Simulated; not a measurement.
## Si3N4 (P6_3/m): relaxation for a chemical potential

Aim: the relaxed structure and energy per atom of Si3N4 (P6_3/m), a reference for formation energies.

Calculated with an electronic-structure code; plane-wave PAW DFT, PBEsol; relaxation of a reference phase for chemical potentials; PAW set soft_1.

### Step 1. Starting point

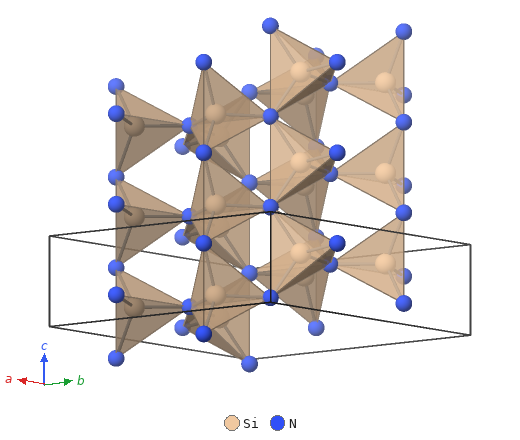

The starting structure, seen from a free direction (silicon light orange, nitrogen blue). 1×1×3 cells are drawn. Some periodic images of atoms are drawn too.

Structure file:

```xyz
14
Lattice="7.6045 0.0000 0.0000 -3.8023 6.5857 0.0000 0.0000 0.0000 2.9052" Properties=species:S:1:pos:R:3 pbc="T T T"
Si   -1.3794    5.4329    2.1789
Si    2.2098    1.5218    0.7263
Si    4.0153    3.9110    0.7263
Si   -0.2130    2.6747    2.1789
Si    1.5924    5.0639    2.1789
Si    5.1817    1.1529    0.7263
N     0.0000    4.3905    2.1789
N     3.8023    2.1952    0.7263
N     4.8233    4.4115    2.1789
N    -1.4088    6.3829    0.7263
N     2.4298    4.6143    0.7263
N     1.3724    1.9714    2.1789
N    -1.0210    2.1743    0.7263
N     5.2111    0.2029    2.1789
```

### Step 2. Reference phase

Cell and atoms are relaxed together, until forces and stress fall under their thresholds.

File pbesol/input.yaml:

```yaml
crystal:
  lattice:
    - [7.6045444, 0.0, 0.0]
    - [-3.8022722, 6.5857287, 0.0]
    - [0.0, 0.0, 2.9051991]
  atoms:
    - { symbol: Si, position: [0.23108243, 0.82494615, 0.75] }
    - { symbol: Si, position: [0.40613628, 0.23108243, 0.25] }
    - { symbol: Si, position: [0.82494615, 0.59386372, 0.25] }
    - { symbol: Si, position: [0.17505385, 0.40613628, 0.75] }
    - { symbol: Si, position: [0.59386372, 0.76891757, 0.75] }
    - { symbol: Si, position: [0.76891757, 0.17505385, 0.25] }
    - { symbol: "N", position: [0.33333333, 0.66666667, 0.75] }
    - { symbol: "N", position: [0.66666667, 0.33333333, 0.25] }
    - { symbol: "N", position: [0.96919449, 0.6698534, 0.75] }
    - { symbol: "N", position: [0.29934109, 0.96919449, 0.25] }
    - { symbol: "N", position: [0.6698534, 0.70065891, 0.25] }
    - { symbol: "N", position: [0.3301466, 0.29934109, 0.75] }
    - { symbol: "N", position: [0.03080551, 0.3301466, 0.25] }
    - { symbol: "N", position: [0.70065891, 0.03080551, 0.75] }
basis:
  ecutwfc: 420
  xc_grid: 2
hamiltonian:
  xc: pbesol
  pseudopotentials: { kind: paw, paw: { folder: soft_1 }, xc_functional: pbe }
kpoints:
  mp_grid: { grid: [4, 4, 9] }
scf:
  occupations: { method: fermi_dirac, width: 0.01 }
  max_iter: 150
output:
  forces: true
  stress: true
relax:
  f_tol: 0.01
  max_steps: 60
  cell: {}
checkpoint:
  write: "../pbesol.run"
  compress: false
  write_wavefunctions: false
  write_every: 100000
```

Run with:

```console
$ dft run input.yaml --threads 4 --pin off --max-ram 15073MiB --backend cpu --events-out ev --progress --plain --runs-dir out
```

Numbers of over 12 decimals in the logs are rounded to 6 here.

The program printed:

```text
[... repeated set-up lines and file paths are left out, and long positions are rounded to six places ...]
Engine: dft, aarch64-unknown-linux-gnu
Pseudopotentials: kind: paw
Pseudopotential: Si, paw, valence charge 4, recommended cutoff 420 eV (normal), soft_1/Si.paw
Pseudopotential: N, paw, valence charge 5, recommended cutoff 420 eV (normal), soft_1/N.paw
Functional definition: PBEsol
  exchange = pbesol_x
  correlation = pbesol_c
Crystal: 14 atoms, lattice volume = 145.497 Å³
Basis set: ecut = 420 eV, 2823 PW (Γ), exchange–correlation on 108×108×40 points (8 copies of the dense FFT grid, shifted against one another)
Bands: 46, of which v1, the nominal top of the filled ones, is band 32 counted from 1 (31 counted from 0)
Symmetry: 12 space group operations
Space group: P63/m (ITA 176), of the structure as read, at distance tolerance 5.3e-5 Å
k-points: 20 of 144
Non-local potential: Si, projectors of the file, l = 0: 2, l = 1: 2, l = 2: 1
Non-local potential: N, projectors of the file, l = 0: 2, l = 1: 2, l = 2: 1
PAW form: soft (Blöchl's): semilocal exchange-correlation on the pseudo side does not see the compensation charge
PAW frozen core: Si, regenerated for the run's functional, and the local potential with it (the file was generated under x = pbe(κ = 0.804, μ = 0.219515), c = pbe(β = 0.066725))
PAW frozen core: N, regenerated for the run's functional, and the local potential with it (the file was generated under x = pbe(κ = 0.804, μ = 0.219515), c = pbe(β = 0.066725))
PAW one-centre angular grid: Si, 110 points (default); XC on 64 Gauss nodes
PAW one-centre angular grid: N, 110 points (default); XC on 64 Gauss nodes
Initial density: superposition of atomic densities (chi_scale 0.1, normalization cell, long waves kept (reshape's long-wave potential 0.01 eV rms))
Initial wavefunctions: pseudopotential atomic-orbital guess
Functional: x = pbesol(κ = 0.804, μ = 0.123457), c = pbesol(β = 0.046)
SCF iter   1: F=—  HF=-6784.546887 eV  |F-HF|=—  |Δ(HF+E_count)|=         —  Δρ=1.49e-1  dr2=3.38e1  ethr=3.10e-3  ⟨swp⟩=6.8  Hψ=4423  notcnv=0  defer=19
preconditioner: auto → Resta (q_TF=auto, 2.379 Å⁻¹)  ε∞=3.5  [insulator: Δε(μ)=5.940 eV  Ē_g=15.426 eV  σ=0.010 eV  W_gap=1.00  n_scr=32 (ndim 8)  ℏωp=24.6 eV  f_vac=0.009  D(μ)=0.00/eV (n_scr^D=0)  ε∞_Penn≈3.5]
SCF iter   2: F=—  HF=-6774.251668 eV  |F-HF|=—  |Δ(HF+E_count)|=    1.03e1  Δρ=4.86e-2  dr2=1.97e0  ethr=3.10e-3  ⟨swp⟩=3.9  Hψ=2448  notcnv=0  defer=163
SCF iter   3: F=—  HF=-6773.875371 eV  |F-HF|=—  |Δ(HF+E_count)|=   3.76e-1  Δρ=2.39e-2  dr2=4.56e-1  ethr=3.07e-3  ⟨swp⟩=1.1  Hψ=826  notcnv=0  defer=163
SCF iter   4: F=—  HF=-6773.804978 eV  |F-HF|=—  |Δ(HF+E_count)|=   7.04e-2  Δρ=2.19e-3  dr2=8.13e-3  ethr=7.12e-4  ⟨swp⟩=2.3  Hψ=983  notcnv=0  defer=163
SCF iter   5: F=—  HF=-6773.809685 eV  |F-HF|=—  |Δ(HF+E_count)|=   4.71e-3  Δρ=1.44e-3  dr2=3.18e-3  ethr=1.27e-5  ⟨swp⟩=3.0  Hψ=1598  notcnv=0  defer=163
SCF iter   6: F=—  HF=-6773.809847 eV  |F-HF|=—  |Δ(HF+E_count)|=   1.62e-4  Δρ=4.35e-4  dr2=3.21e-4  ethr=4.97e-6  ⟨swp⟩=2.7  Hψ=1510  notcnv=0  defer=163
SCF iter   7: F=—  HF=-6773.809998 eV  |F-HF|=—  |Δ(HF+E_count)|=   1.50e-4  Δρ=9.41e-5  dr2=2.28e-5  ethr=5.02e-7  ⟨swp⟩=2.2  Hψ=1408  notcnv=0  defer=163
SCF iter   8: F=—  HF=-6773.809968 eV  |F-HF|=—  |Δ(HF+E_count)|=   2.97e-5  Δρ=2.32e-5  dr2=8.92e-7  ethr=3.56e-8  ⟨swp⟩=2.0  Hψ=1567  notcnv=0  defer=163
SCF iter   9: F=-6773.809970 eV  HF=-6773.809970 eV  |F-HF|=1.53e-8  |Δ(HF+E_count)|=   1.69e-6  Δρ=3.97e-6  dr2=2.76e-8  ethr=1.56e-10  ⟨swp⟩=5.4  Hψ=3401  notcnv=0
SCF 1 converged in 9 iterations: F = -6773.809970 eV  dr2 = 2.76e-8
  greatest PAW one-centre occupation: 0.791 electrons in one spin orbital (limit 2), on the N atom at site 7 (counted from 0), in its partial waves of l = 0
relax step   1: F+E_penalty+E_count = -6773.80996964 eV  Δ(F+E_penalty+E_count) = +0.000e0 eV  max|allowed force component| = 5.152e-2 eV/Å  Δτ_max = 0.0000 Å  P = +1.943 GPa  Ω = 145.497 Å³  (9 SCF iters, dr2 threshold 1.00e-7 eV, accepted)
[... the SCF cycles and remarks between the steps are left out from here to the last step ...]
relax step   2: F+E_penalty+E_count = -6773.81510997 eV  Δ(F+E_penalty+E_count) = -5.140e-3 eV  max|allowed force component| = 3.923e-2 eV/Å  Δτ_max = 0.0040 Å  P = +0.983 GPa  Ω = 145.998 Å³  energy of the carried Pulay correction = -8.392e-4 eV  (4 SCF iters, dr2 threshold 1.40e-6 eV, accepted)
relax step   3: F+E_penalty+E_count = -6773.81649051 eV  Δ(F+E_penalty+E_count) = -1.381e-3 eV  max|allowed force component| = 1.269e-2 eV/Å  Δτ_max = 0.0047 Å  P = -0.009 GPa  Ω = 146.524 Å³  energy of the carried Pulay correction = -1.716e-3 eV  (5 SCF iters, dr2 threshold 1.40e-6 eV, accepted)
relax step   4: F+E_penalty+E_count = -6773.81652207 eV  Δ(F+E_penalty+E_count) = -3.157e-5 eV  max|allowed force component| = 5.998e-3 eV/Å  Δτ_max = 0.0011 Å  P = -0.006 GPa  Ω = 146.513 Å³  energy of the carried Pulay correction = -1.699e-3 eV  (5 SCF iters, dr2 threshold 1.01e-8 eV, accepted)
Initial wavefunctions: pseudopotential atomic-orbital guess (no wavefunctions were taken with the density)
iter 1 solved again at ethr=3.25e-7 eV; its pass at ethr=3.10e-3 eV (dr2=2.08e-4 eV) is discarded
SCF iter   1: F=—  HF=-6773.818041 eV  |F-HF|=—  |Δ(HF+E_count)|=         —  Δρ=8.80e-5  dr2=3.45e-7  ethr=3.25e-7  ⟨swp⟩=6.0  Hψ=7873  notcnv=0
SCF iter   2: F=—  HF=-6773.818044 eV  |F-HF|=—  |Δ(HF+E_count)|=   3.14e-6  Δρ=4.44e-5  dr2=8.94e-8  ethr=5.40e-10  ⟨swp⟩=3.0  Hψ=1822  notcnv=0
SCF iter   3: F=—  HF=-6773.818066 eV  |F-HF|=—  |Δ(HF+E_count)|=   2.14e-5  Δρ=7.00e-6  dr2=8.03e-9  ethr=1.40e-10  ⟨swp⟩=2.2  Hψ=1384  notcnv=0
SCF iter   4: F=—  HF=-6773.818066 eV  |F-HF|=—  |Δ(HF+E_count)|=   4.66e-7  Δρ=4.32e-7  dr2=1.85e-10  ethr=1.25e-11  ⟨swp⟩=2.0  Hψ=1452  notcnv=0
SCF iter   5: F=-6773.818066 eV  HF=-6773.818066 eV  |F-HF|=1.13e-10  |Δ(HF+E_count)|=  5.64e-11  Δρ=2.06e-7  dr2=4.75e-11  ethr=1.00e-12  ⟨swp⟩=4.2  Hψ=2916  notcnv=0
SCF 5 converged in 5 iterations: F = -6773.818066 eV  dr2 = 4.75e-11
relax step   5: F+E_penalty+E_count = -6773.81806612 eV  Δ(F+E_penalty+E_count) = -1.544e-3 eV  max|allowed force component| = 6.002e-3 eV/Å  Δτ_max = 0.0000 Å  P = +0.016 GPa  Ω = 146.513 Å³  stress off target by 3.87e-2 GPa  SCF on the basis re-selected at this cell (its energy is not comparable with the rows above)  (5 SCF iters)
basis re-selected at this cell: Δ(F+E_penalty+E_count) = -1.544e-3 eV, ΔP = +0.021 GPa vs the last step (what re-selecting the basis moved, of the pressure what is left beyond the Pulay correction that the steps carried, after the strain that the cell walked [...]
SCF converged after 5 iterations
Free energy (F): -6773.818066 eV
Harris-Foulkes:  -6773.818066 eV  (|F-HF|=1.13e-10)
Internal energy: -6773.818066 eV  (E = F + TS)
E sigma→0 (E₀):  -6773.818066 eV
Fermi energy:    10.204411 eV
--- Per-component energies (eV) ---
  E_band       = 53.414444
  E_kinetic    = 1327.884511
  E_local      = -2027.198597  (includes V_loc(G=0)·N_el)
  E_nonlocal   = 407.834217
  E_hartree    = 712.991525
  E_xc         = -819.334955
  E_vxc        = -903.531145  (∫ρ·V_xc dr)
  E_paw        = -3977.228851  (= ΣΔE_a)
  E_vpaw       = -177.564845  (= ΣTr[D̂ρ^β])
  E_aug_tail   = 0.007170  (compensation charges beyond the density's cutoff)
  E_ewald      = -2399.187242
  E_core_change = 0.414155  (= ΣΔE_core)
  E_smearing   = -0.000000  (= −TS)
  E_closure    = -0.000000  (closes the sum)
  Σ components = -6773.818066   (vs F -6773.818066, Δ=0.00e0)
--- Forces (eV/Å), atoms counted from 1 ---
  atom   1  Si     0.00201496    -0.00576684     0.00000000
  atom   2  Si     0.00600171    -0.00113842     0.00000000
  atom   3  Si    -0.00398675    -0.00462843     0.00000000
  atom   4  Si     0.00398675     0.00462843     0.00000000
  atom   5  Si    -0.00600171     0.00113842     0.00000000
  atom   6  Si    -0.00201496     0.00576684     0.00000000
  atom   7  N     -0.00000000     0.00000000     0.00000000
  atom   8  N      0.00000000    -0.00000000     0.00000000
  atom   9  N      0.00329713     0.00150507     0.00000000
  atom  10  N      0.00034514     0.00360793     0.00000000
  atom  11  N      0.00295199    -0.00210286     0.00000000
  atom  12  N     -0.00295199     0.00210286     0.00000000
  atom  13  N     -0.00329713    -0.00150507     0.00000000
  atom  14  N     -0.00034514    -0.00360793     0.00000000
  max |Σ_I F_I| component: 3.20e-18 eV/Å
--- Stress (GPa, compression-positive) ---
        0.038702       0.000001       0.000000
       -0.000001       0.038702       0.000000
        0.000000       0.000000      -0.029855
  P = ⅓ Tr σ = 0.0159 GPa (0.159 kbar)
--- Relaxed structure (4 steps of the walk, 4 accepted, 1 SCFs on fresh bases) ---
  F+E_penalty+E_count = -6773.81806612 eV   max|allowed force component| = 6.002e-3 eV/Å   (the final SCF, on the basis selected at the relaxed cell)
  cell:  # Å, volume = 146.5131 Å³
    - [7.623745, 0, 0.0]
    - [-3.811873, 6.602357, 0.0]
    - [0.0, 0.0, 2.910778]
  atoms:
    - { symbol: Si, position: [0.232466, 0.826112, 0.750000] }
    - { symbol: Si, position: [0.406355, 0.232466, 0.25] }
    - { symbol: Si, position: [0.826112, 0.593645, 0.25] }
    - { symbol: Si, position: [0.173888, 0.406355, 0.750000] }
    - { symbol: Si, position: [0.593645, 0.767534, 0.750000] }
    - { symbol: Si, position: [0.767534, 0.173888, 0.25] }
    - { symbol: N, position: [0.333333, 0.666667, 0.750000] }
    - { symbol: N, position: [0.666667, 0.333333, 0.25] }
    - { symbol: N, position: [0.970385, 0.670018, 0.750000] }
    - { symbol: N, position: [0.300367, 0.970385, 0.25] }
    - { symbol: N, position: [0.670018, 0.699633, 0.25] }
    - { symbol: N, position: [0.329982, 0.300367, 0.750000] }
    - { symbol: N, position: [0.029615, 0.329982, 0.25] }
    - { symbol: N, position: [0.699633, 0.029615, 0.750000] }
```

Wall time 7.7 s (4 threads of Arm Neoverse V2, shared host); peak memory 0.52 GiB.

Step by step:

```tsv
step	energy less that of the first step (eV)	largest force component (eV/Å)	pressure (GPa)	volume (Å³)
1	0.0000	0.0515	1.94	145.50
2	-0.0051	0.0392	0.98	146.00
3	-0.0065	0.0127	-0.01	146.52
4	-0.0066	0.0060	-0.01	146.51
5*	-0.0081	0.0060	0.02	146.51
```

Relaxation steps marked * repeat the geometry before them on a plane-wave basis chosen anew for their cell, so energy and pressure can jump there.

The run keeps the 12 symmetry operations that it works with, so distortions that break them were not tested.

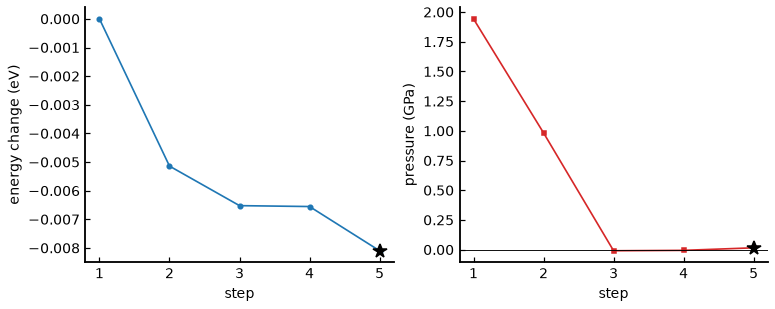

Energy and pressure along the relaxation. Stars mark steps on a basis chosen anew.

```tsv
conventional cell, symmetrised	before	after	change
a (Å)	7.605	7.624	+0.3 %
b (Å)	7.605	7.624	+0.3 %
c (Å)	2.905	2.911	+0.2 %
volume (Å³/atom)	10.39	10.47	+0.7 %
```

The relaxed structure:

```xyz
14
Lattice="7.6237 0.0000 0.0000 -3.8119 6.6024 0.0000 0.0000 0.0000 2.9108" Properties=species:S:1:pos:R:3 pbc="T T T"
Si   -1.3768    5.4543    2.1831
Si    2.2118    1.5348    0.7277
Si    4.0352    3.9195    0.7277
Si   -0.2233    2.6829    2.1831
Si    1.6001    5.0675    2.1831
Si    5.1886    1.1481    0.7277
N     0.0000    4.4016    2.1831
N     3.8119    2.2008    0.7277
N     4.8439    4.4237    2.1831
N    -1.4091    6.4068    0.7277
N     2.4411    4.6192    0.7277
N     1.3707    1.9831    2.1831
N    -1.0321    2.1787    0.7277
N     5.2209    0.1955    2.1831
```

This step gave:

| Quantity | Value |
| --- | --- |
| energy per atom on the program's zero | -483.8441 eV |

The relaxation ends with a largest force component of 0.0060 eV/Å and a pressure of 0.02 GPa.

### Step 3. Outcome

| Property | Result |
| --- | --- |
| formation energy from Si (diamond) and N (N2 molecule) | -1.218 eV/atom |
| volume per atom, start and end | 10.39 and 10.47 Å³ |
| cell vectors at the end, lengths | 7.624, 7.624, 2.911 Å |

What this shows: The cell grew by 0.7 % in volume. First to last step the energy falls by 0.008 eV, across changes of basis; the largest move, 0.010 Å, is that of Si3 and 5 other atoms alike. The energy per atom is on the program's own zero and has a meaning only in differences between runs alike.

[Logs are printed without paths, hosts, clocks, repeated set-up lines and the standing remarks that a program may print on its own settings, such as how far it seeks lower states.]

[Elemental Th, Pa, Ac and Ra were run at their measured lattice, without relaxation.]

[Hosts, paths, dates, database ids (printed as entryN), source tags and the programs' standing remarks are cut or masked in the printed files.]
